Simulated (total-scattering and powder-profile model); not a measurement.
# Reading crystallite size from peak widths: ZnSeO₄

ZnSeO₄, orthorhombic, space group Pmn2₁ (No. 31), with a = 6.173 Å, b = 4.923 Å and c = 4.870 Å (computed by DFT). The lines were simulated for X-rays of 0.8266 Å with everything equal but the crystallites: large ones, ones of 8 nm and 5 nm, and ones with a microstrain of 0.2 %. The left panel shows the shape that the simulation gives one line, without its neighbours; the right one shows the widths of all lines.

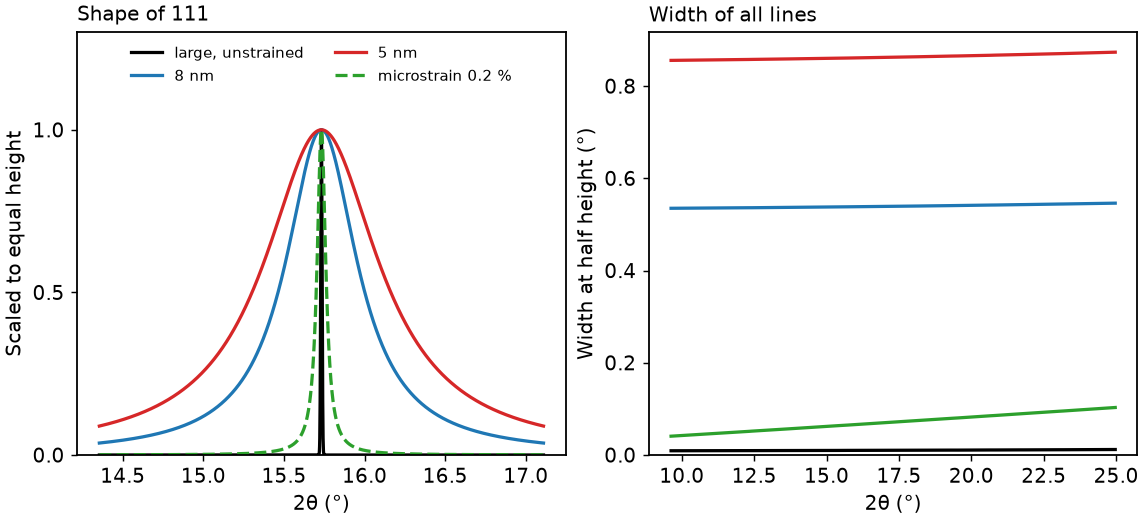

(111) at 15.7° is 0.010° wide for large, unstrained crystallites, which is the instrument's share, and 0.861° for crystallites of 5 nm. Scherrer's formula D = 0.9λ/(β cos θ), with the difference of 0.851° as β, gives 5.1 nm, close to the 5 nm put in. Microstrain, a spread of the lattice constants, broadens lines by 4ε tan θ and so acts most at high angles (0.041° to 0.103° wide over this range at 0.2 %), while the size broadens them by 1/cos θ, nearly evenly at low angles. That difference tells the two apart. The run says nothing on whether this crystal structure is the stable one.
